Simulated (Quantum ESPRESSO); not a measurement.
# From density of states to photoemission: Ta₂CS₂ monolayer

Ta₂CS₂ monolayer; a = 3.288 Å in the plane. Calculated in Quantum ESPRESSO with the LDA functional (a plane-wave cutoff of 544 eV and 12 × 12 × 1 k-points). Each shell's density of states is weighted with its atomic cross section and its angular factor (unpolarised light, analyser at 90°) and broadened (Gaussian of 0.6 eV, Lorentzian of 0.05 eV growing by 0.05 eV per eV of depth). Atoms further below the surface count less.

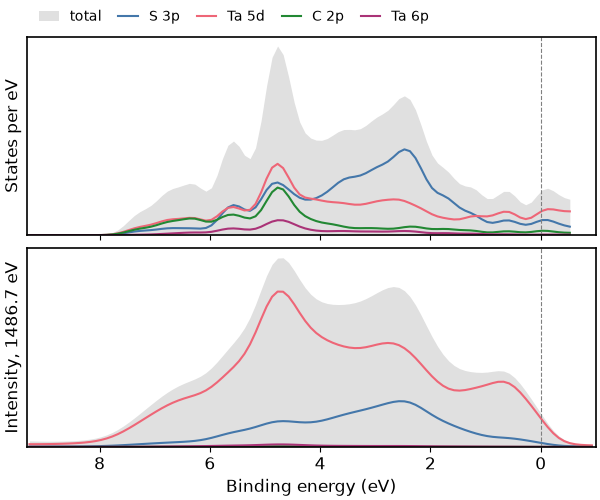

Of the filled states in the plot 34 % are Ta 5d, but they give 75 % of the intensity that these states yield at 1486.7 eV, since their cross section per electron is the larger one. In the plot the spectrum peaks at 2.7 eV (Ta 5d, 65 %) and 4.7 eV (Ta 5d, 82 %). Another strong line lies outside the plot: S 3s at 12.7 eV.

Measured spectra hold satellites and a background too, and their peaks are shifted by self-energy effects. The run has no spin–orbit coupling, which matters for Ta.

Measured cost of this study's runs, whether or not they are used above (LDA, Ta2CS2, 5 atoms, k-mesh 12×12×1, cutoff 544.2 eV), all on 4 MPI ranks of Arm Neoverse V2, shared host:

| program | run | wall time |
| --- | --- | --- |
| Quantum ESPRESSO's pw.x | SCF | 34 s |
| Quantum ESPRESSO's projwfc.x | projections | 1.2 s |

Each time is that of one step. Some steps read the files of earlier runs, which need not all be listed here.

[This study's Quantum ESPRESSO runs used version 7.5.]
